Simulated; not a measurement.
## A convergence test on HfO2 (P2_1/c): k mesh of the density

Aim: see how gap, energy and time of HfO2 (P2_1/c) follow the k mesh of the density.

Main program and level: unnamed code; DFT, PBE, plane waves, PAW.

## 1. Starting point

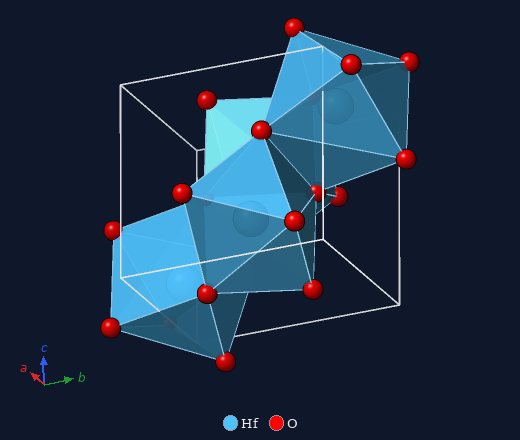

The cell as given, from a free direction (hafnium blue, oxygen red). Some periodic images of atoms are drawn too.

The cell and positions come from the Crystallography Open Database and are kept as given unless a step says otherwise. Spin-orbit coupling is left out unless a step names it. The default PAW set here is soft_2. Its files were made with PBE.

## 2. k mesh of the density: 2×2×2

File input.yaml:

```yaml
crystal:
  lattice:
    - [5.118, 0.0, 0.0]
    - [0.0, 5.1857, 0.0]
    - [-0.8586630598, 0.0, 5.2138671406]
  atoms:
    - { symbol: Hf, position: [0.2755, 0.0397, 0.208] }
    - { symbol: Hf, position: [0.7245, 0.5397, 0.292] }
    - { symbol: Hf, position: [0.7245, 0.9603, 0.792] }
    - { symbol: Hf, position: [0.2755, 0.4603, 0.708] }
    - { symbol: O, position: [0.4487, 0.7581, 0.4801] }
    - { symbol: O, position: [0.5513, 0.2581, 0.0199] }
    - { symbol: O, position: [0.5513, 0.2419, 0.5199] }
    - { symbol: O, position: [0.4487, 0.7419, 0.9801] }
    - { symbol: O, position: [0.0742, 0.3316, 0.3467] }
    - { symbol: O, position: [0.9258, 0.8316, 0.1533] }
    - { symbol: O, position: [0.9258, 0.6684, 0.6533] }
    - { symbol: O, position: [0.0742, 0.1684, 0.8467] }
kpoints:
  mp_grid: { grid: [2, 2, 2] }
  band_path:
    path:
      - [0.0, 0.0, 0.0]
      - [0.0, 0.5, 0.0]
      - [0.0, 0.5, 0.5]
      - [0.0, 0.0, 0.5]
      - [-0.5, 0.0, 0.5]
      - [-0.5, 0.5, 0.5]
      - [-0.5, 0.5, 0.0]
      - [-0.5, 0.0, 0.0]
    npoints: 1
hamiltonian:
  xc: pbe
scf:
  occupations: { method: fixed }
  n_extra_bands: 8
output:
  eigenvalues: true
  forces: true
  stress: true
```

Started as:

```bash
$ dft run input.yaml --threads 3 --pin off --max-ram 92160MiB --backend cuda --events-out ev --progress --plain --runs-dir out --devices 1 --max-vram 13GiB
```

Numbers of over 12 decimals in the logs are rounded to 6 here.

The log of the run:

```text
scf.n_extra_bands = 8 over 76 filled bands (N_el = 152.0): the run solves 84 bands
GPUs: using 1 of 1 available (devices: 1).
Engine: dft, x86_64-unknown-linux-gnu
Pseudopotentials: kind: paw
Pseudopotential: Hf, paw, valence charge 26, recommended cutoff 420 eV (normal), Hf.paw
Pseudopotential: O, paw, valence charge 6, recommended cutoff 420 eV (normal), O.paw
Functional definition: PBE
  parameter kappa = 0.804
  parameter beta = 0.066725
  exchange = pbe_x(kappa = kappa, mu = beta*pi^2/3)
  correlation = pbe_c(beta = beta)
device memory: the entry about to start is reckoned to put 4.2 GiB on a device that reports 46.3 GiB free (of which the cap on the GPU budget leaves the run 13.0 GiB)
GPU FFT provider: cuFFT
GPU libraries: cuBLAS 13.8.2, cuFFT 12.4.0, cuSOLVER 12.3.4
Crystal: 12 atoms, lattice volume = 138.378 Å³
Basis set: ecut = 420 eV, 2699 PW (Γ), exchange–correlation on 72×72×72 points (8 copies of the dense FFT grid, shifted against one another)
Bands: 84, of which v1, the nominal top of the filled ones, is band 76 counted from 1 (75 counted from 0)
Symmetry: 4 space group operations
Space group: P21/c (ITA 14), of the structure as read, at distance tolerance 5.2e-5 Å
k-points: 8
Non-local potential: Hf, projectors of the file, l = 0: 3, l = 1: 2, l = 2: 2, l = 3: 3
Non-local potential: O, projectors of the file, l = 0: 2, l = 1: 2, l = 2: 1
PAW form: soft (Blöchl's): semilocal exchange-correlation on the pseudo side does not see the compensation charge
PAW one-centre angular grid: Hf, 590 points (default); XC on 64 Gauss nodes
PAW one-centre angular grid: O, 110 points (default); XC on 64 Gauss nodes
Initial density: superposition of atomic densities (neutral atoms: chi_scale 0, normalization atom), corrected by the library's trained network
Initial wavefunctions: pseudopotential atomic-orbital guess
GPU buffer pool allocated for 46656 grid points (all kernels)
GPU transforms: local potential and band sums: pruned to the plane-wave sphere, on 36×36×36
Functional: x = pbe(κ = 0.804, μ = 0.219515), c = pbe(β = 0.066725)
SCF iter   1: F=—  HF=-67446.592899 eV  |F-HF|=—  |Δ(HF+E_count)|=         —  Δρ=2.89e-3  dr2=4.70e-3  ethr=1.77e-3  ⟨swp⟩=4.1  Hψ=1963  notcnv=0  defer=38
preconditioner: auto → Resta (q_TF=auto, 2.771 Å⁻¹)  ε∞=5.9  [insulator: Δε(μ)=4.167 eV  Ē_g=17.093 eV  n_scr=52 (ndim 8)  ℏωp=37.9 eV  f_vac=0.076  ε∞_Penn≈5.9]
SCF iter   2: F=—  HF=-67446.594217 eV  |F-HF|=—  |Δ(HF+E_count)|=   1.32e-3  Δρ=1.50e-3  dr2=1.08e-3  ethr=3.09e-6  ⟨swp⟩=2.0  Hψ=1396  notcnv=0  defer=48
SCF iter   3: F=—  HF=-67446.595400 eV  |F-HF|=—  |Δ(HF+E_count)|=   1.18e-3  Δρ=5.36e-4  dr2=2.59e-4  ethr=7.10e-7  ⟨swp⟩=2.0  Hψ=1113  notcnv=0  defer=48
SCF iter   4: F=—  HF=-67446.595797 eV  |F-HF|=—  |Δ(HF+E_count)|=   3.98e-4  Δρ=1.10e-4  dr2=1.71e-5  ethr=1.71e-7  ⟨swp⟩=2.0  Hψ=1127  notcnv=0  defer=31
SCF iter   5: F=—  HF=-67446.595843 eV  |F-HF|=—  |Δ(HF+E_count)|=   4.59e-5  Δρ=5.83e-5  dr2=4.76e-6  ethr=1.12e-8  ⟨swp⟩=2.0  Hψ=1254  notcnv=0  defer=26
SCF iter   6: F=—  HF=-67446.595843 eV  |F-HF|=—  |Δ(HF+E_count)|=   3.68e-7  Δρ=2.20e-5  dr2=7.80e-7  ethr=3.13e-9  ⟨swp⟩=2.0  Hψ=1254  notcnv=0  defer=26
SCF iter   7: F=—  HF=-67446.595843 eV  |F-HF|=—  |Δ(HF+E_count)|=   1.80e-7  Δρ=8.57e-6  dr2=1.04e-7  ethr=5.13e-10  ⟨swp⟩=2.0  Hψ=1070  notcnv=0  defer=26
SCF iter   8: F=-67446.595843 eV  HF=-67446.595843 eV  |F-HF|=2.71e-8  |Δ(HF+E_count)|=   1.68e-7  Δρ=6.72e-6  dr2=5.33e-8  ethr=6.58e-11  ⟨swp⟩=10.1  Hψ=3052  notcnv=0
SCF 1 converged in 8 iterations: F = -67446.595843 eV  dr2 = 5.33e-8
[...]
device memory: the entry about to start is reckoned to put 3.1 GiB on a device that reports 42.4 GiB free (of which the cap on the GPU budget leaves the run 13.0 GiB)
NSCF: frozen V_eff on 8 k-points
SCF converged after 8 iterations
Free energy (F): -67446.595843 eV
Harris-Foulkes:  -67446.595843 eV  (|F-HF|=2.71e-8)
Internal energy: -67446.595843 eV  (E = F + TS)
E sigma→0 (E₀):  -67446.595843 eV
Fermi energy:    14.125075 eV
--- Per-component energies (eV) ---
  E_band       = 13.709715
  E_kinetic    = 3092.579684
  E_local      = -24596.134957  (includes V_loc(G=0)·N_el)
  E_nonlocal   = -4587.006406
  E_hartree    = 11256.643778
  E_xc         = -1792.268571
  E_vxc        = -1820.663122  (∫ρ·V_xc dr)
  E_paw        = -28975.067406  (= ΣΔE_a)
  E_vpaw       = 5411.645791  (= ΣTr[D̂ρ^β])
  E_aug_tail   = 0.019886  (compensation charges beyond the density's cutoff)
  E_ewald      = -21845.361851
  E_smearing   = -0.000000  (= −TS)
  E_closure    = -0.000000  (closes the sum)
  Σ components = -67446.595843   (vs F -67446.595843, Δ=0.00e0)
--- Forces (eV/Å), atoms counted from 1 ---
  atom   1  Hf     0.19567312     0.00394727     0.08822307
  atom   2  Hf    -0.19567312     0.00394727    -0.08822307
  atom   3  Hf    -0.19567312    -0.00394727    -0.08822307
  atom   4  Hf     0.19567312    -0.00394727     0.08822307
  atom   5  O     -0.16011999    -0.02949051    -0.07655901
  atom   6  O      0.16011999    -0.02949051     0.07655901
  atom   7  O      0.16011999     0.02949051     0.07655901
  atom   8  O     -0.16011999     0.02949051    -0.07655901
  atom   9  O     -0.41465160     0.18792839    -0.15610018
  atom  10  O      0.41465160     0.18792839     0.15610018
  atom  11  O      0.41465160    -0.18792839     0.15610018
  atom  12  O     -0.41465160    -0.18792839    -0.15610018
  max |Σ_I F_I| component: 5.55e-17 eV/Å
--- Stress (GPa, compression-positive) ---
        5.826778      -0.000000       0.397275
       -0.000000       5.188558       0.000000
        0.397275       0.000000       6.689828
  P = ⅓ Tr σ = 5.9017 GPa (59.017 kbar)
--- Band table (eV; the first three rows and the last of 8) ---
  k-point 0: bands = [... 72 lower, 13.6314, 13.6482, 13.9860, 14.1251, 18.7068, 19.2721, 19.4481, 19.6685, ... 4 higher]
  k-point 1: bands = [... 72 lower, 13.3409, 13.3409, 13.6590, 13.6590, 18.9547, 18.9547, 19.3958, 19.3958, ... 4 higher]
  k-point 2: bands = [... 72 lower, 13.3429, 13.3429, 13.7192, 13.7192, 19.2602, 19.2602, 19.7511, 19.7511, ... 4 higher]
  k-point 7: bands = [... 72 lower, 13.1228, 13.1228, 13.4140, 13.4140, 18.7643, 18.7643, 19.4667, 19.4667, ... 4 higher]
```

Wall time 6 s (1 × NVIDIA H100 80GB HBM3 (shared by 6 runs) with 3 threads of AMD EPYC 7R13 (Zen 3), shared host); peak memory 0.92 GiB.

Numbers from this step:

```yaml
pressure: 5.902 GPa
gap: 4.151 eV
valence_top_at: Γ
conduction_bottom_at: Y_2
least_direct_gap: 4.244 eV
```

The gap is indirect, with the least direct gap 0.09 eV higher.

## 3. k mesh of the density: 4×4×4 (the default)

Edit input.yaml of step 2 so:

```diff
@@ -19,3 +19,3 @@
 kpoints:
-  mp_grid: { grid: [2, 2, 2] }
+  mp_grid: { grid: [4, 4, 4] }
   band_path:
@@ -26,7 +26,10 @@
       - [0.0, 0.0, 0.5]
+      - [0.0, 0.0, 0.0]
       - [-0.5, 0.0, 0.5]
       - [-0.5, 0.5, 0.5]
+      - [0.0, 0.5, 0.0]
       - [-0.5, 0.5, 0.0]
       - [-0.5, 0.0, 0.0]
-    npoints: 1
+      - [0.0, 0.0, 0.0]
+    npoints: 10
 hamiltonian:
@@ -34,3 +37,3 @@
 scf:
-  occupations: { method: fixed }
+  occupations: { method: fermi_dirac, width: 0.02 }
   n_extra_bands: 8
@@ -40 +43,5 @@
   stress: true
+  write_density: true
+  write_potential: true
+  elf: true
+  volumetric_format: npy
```

The log of the run:

```text
[...]
GPUs: using 1 of 1 available (devices: 1).
[...]
GPU FFT provider: cuFFT
GPU libraries: cuBLAS 13.8.2, cuFFT 12.4.0, cuSOLVER 12.3.4
Crystal: 12 atoms, lattice volume = 138.378 Å³
Basis set: ecut = 420 eV, 2699 PW (Γ), exchange–correlation on 72×72×72 points (8 copies of the dense FFT grid, shifted against one another)
[...]
k-point 0: bands = [... 72 lower, 13.6273, 13.6436, 13.9810, 14.1213, 18.7055, 19.2716, 19.4465, 19.6676, ... 4 higher]
  k-point 1: bands = [... 72 lower, 13.3521, 13.5689, 13.8026, 13.9106, 18.7944, 19.1417, 19.2697, 19.7014, ... 4 higher]
  k-point 2: bands = [... 72 lower, 13.3361, 13.3361, 13.6546, 13.6546, 18.9531, 18.9531, 19.3950, 19.3950, ... 4 higher]
  k-point 29: bands = [... 72 lower, 13.1185, 13.1185, 13.4101, 13.4101, 18.7628, 18.7628, 19.4657, 19.4657, ... 4 higher]
[key lines of the parts left out:]
SCF converged after 7 iterations
Free energy (F): -67446.631374 eV
Fermi energy:    16.200224 eV
P = ⅓ Tr σ = 5.8656 GPa (58.656 kbar)
```

Elapsed: 9 s, on 1 × NVIDIA H100 80GB HBM3 (shared by 6 runs) with 3 threads; peak memory 1 GiB.

Numbers from this step:

```
pressure             : 5.866 GPa
gap                  : 4.154 eV
valence top at       : Γ
conduction bottom at : Y_2
least direct gap     : 4.247 eV
```

The gap is 4.154 eV, +0.003 eV from the run before at this level.

## 4. k mesh of the density: 8×8×8

Edit input.yaml of step 3 so:

```diff
@@ -19,3 +19,3 @@
 kpoints:
-  mp_grid: { grid: [4, 4, 4] }
+  mp_grid: { grid: [8, 8, 8] }
   band_path:
@@ -26,10 +26,7 @@
       - [0.0, 0.0, 0.5]
-      - [0.0, 0.0, 0.0]
       - [-0.5, 0.0, 0.5]
       - [-0.5, 0.5, 0.5]
-      - [0.0, 0.5, 0.0]
       - [-0.5, 0.5, 0.0]
       - [-0.5, 0.0, 0.0]
-      - [0.0, 0.0, 0.0]
-    npoints: 10
+    npoints: 1
 hamiltonian:
@@ -37,3 +34,3 @@
 scf:
-  occupations: { method: fermi_dirac, width: 0.02 }
+  occupations: { method: fixed }
   n_extra_bands: 8
```

The log of the run:

```text
[...]
GPUs: using 1 of 1 available (devices: 1).
[...]
GPU FFT provider: cuFFT
GPU libraries: cuBLAS 13.8.2, cuFFT 12.4.0, cuSOLVER 12.3.4
Crystal: 12 atoms, lattice volume = 138.378 Å³
Basis set: ecut = 420 eV, 2699 PW (Γ), exchange–correlation on 72×72×72 points (8 copies of the dense FFT grid, shifted against one another)
[...]
k-point 0: bands = [... 72 lower, 13.6273, 13.6436, 13.9810, 14.1212, 18.7055, 19.2716, 19.4465, 19.6675, ... 4 higher]
  k-point 1: bands = [... 72 lower, 13.5119, 13.6224, 13.9177, 14.0728, 18.7330, 19.2620, 19.2946, 19.7995, ... 4 higher]
  k-point 2: bands = [... 72 lower, 13.3521, 13.5689, 13.8026, 13.9106, 18.7944, 19.1417, 19.2697, 19.7014, ... 4 higher]
  k-point 169: bands = [... 72 lower, 13.1184, 13.1184, 13.4100, 13.4100, 18.7628, 18.7628, 19.4657, 19.4657, ... 4 higher]
[key lines of the parts left out:]
SCF converged after 8 iterations
Free energy (F): -67446.631309 eV
Fermi energy:    14.121237 eV
P = ⅓ Tr σ = 5.8656 GPa (58.656 kbar)
```

The job ended after 31 s (1 × NVIDIA H100 80GB HBM3 (shared by 6 runs) with 3 threads; peak memory 1.5 GiB; 73 s of CPU time).

Numbers from this step:

```
pressure             : 5.866 GPa
gap                  : 4.154 eV
valence top at       : Γ
conduction bottom at : Y_2
least direct gap     : 4.232 eV
```

The gap is 4.154 eV, as in the run before at this level.

## 5. The series

Differences are against the last row; a negative gap means that bands overlap, and a run with a band path holds that path's time. Times are wall times on 1 × NVIDIA H100 80GB HBM3 (shared by 6 runs) with 3 threads of AMD EPYC 7R13 (Zen 3), shared host, good to a factor of about two.

```tsv
k mesh of the density	gap (eV)	direct gap (eV)	gap error (eV)	energy error (meV/atom)	irreducible k	time
2×2×2	4.151	4.244	−0.003	+3.0	8	6 s
4×4×4	4.154	4.247	+0.000	+0.0	30	9 s
8×8×8	4.154	4.232	+0.000	+0.0	170	31 s
```

## 6. Results

```yaml
2x2x2: 4.151 eV
4x4x4: 4.154 eV
8x8x8: 4.154 eV
```

The gap holds to 0.02 eV from 2×2×2 on, the cheapest setting tried. At 2×2×2 the gap is off by −0.003 eV and the energy by +3 meV/atom. The gap is read over the mesh and added points near the edges, so meshes differ mainly through the density and, for a hybrid, the exchange operator.

[Paths, hosts, dates, memory and timing lines, banners, echoed tables and standing remarks are left out of the program output.]

[Logs are printed without paths, hosts, clocks, repeated set-up lines and the standing remarks that a program may print on its own settings, such as how far it seeks lower states.]

[Runs of the session that timed out or met a known fault of the program may be left out.]

[Cells called generated may have been cut or substituted from an entry of the Crystallography Open Database or the Materials Project.]

[Hosts, paths, dates, database ids (printed as entryN), source tags and the programs' standing remarks are cut or masked in the printed files.]
